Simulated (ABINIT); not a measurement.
# Infrared spectrum of KTaO₃ from first principles

KTaO₃ in the cubic space group Pm3̄m; a = 3.939 Å. The modes were computed with LDA in ABINIT, at the computed lattice constants. Each line is drawn with a width of 10 cm⁻¹, chosen for the plot; the lines are those of transverse modes, and the longitudinal ones of polar modes lie higher.

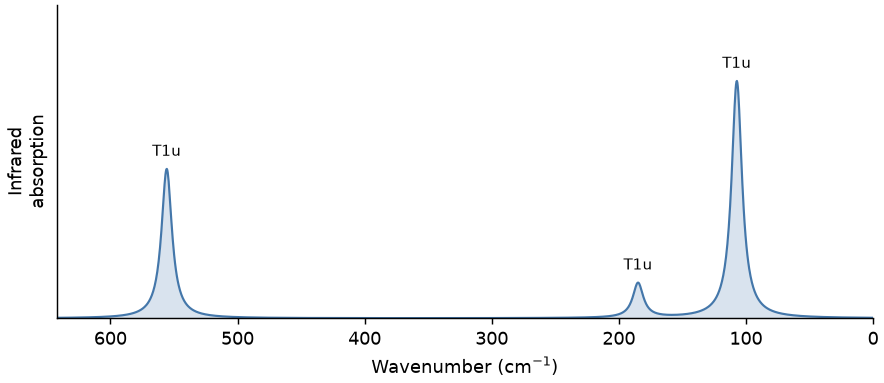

Of the 15 modes at the zone centre three are acoustic. The other 12 lie at four frequencies. In the infrared spectrum the T1u mode at 107.2 cm⁻¹ is the strongest. The vibrations raise the dielectric constant from 5.34 (electrons alone) to 147.8.

The lowest polar modes of KTaO₃ at the zone centre depend strongly on volume, functional and k-points, so their values here are no measure of the real ones.

Wall times in the study that this comes from, which may hold more runs than are used here (ABINIT, LDA, KTaO3, 5 atoms, k-mesh 6×6×6, cutoff 44 Ha), on shared hosts:

| run | hardware | wall time |
| --- | --- | --- |
| single point | 16 MPI ranks of Arm Neoverse V2 | 9.4 s |
| zone-centre linear response | 16 MPI ranks of Arm Neoverse V2 | 4.7 min |
| zone-centre analysis | 1 thread of Arm Neoverse V2 | 0.52 s |

Each time is that of one step. Some steps read the files of earlier runs, which need not all be listed here.
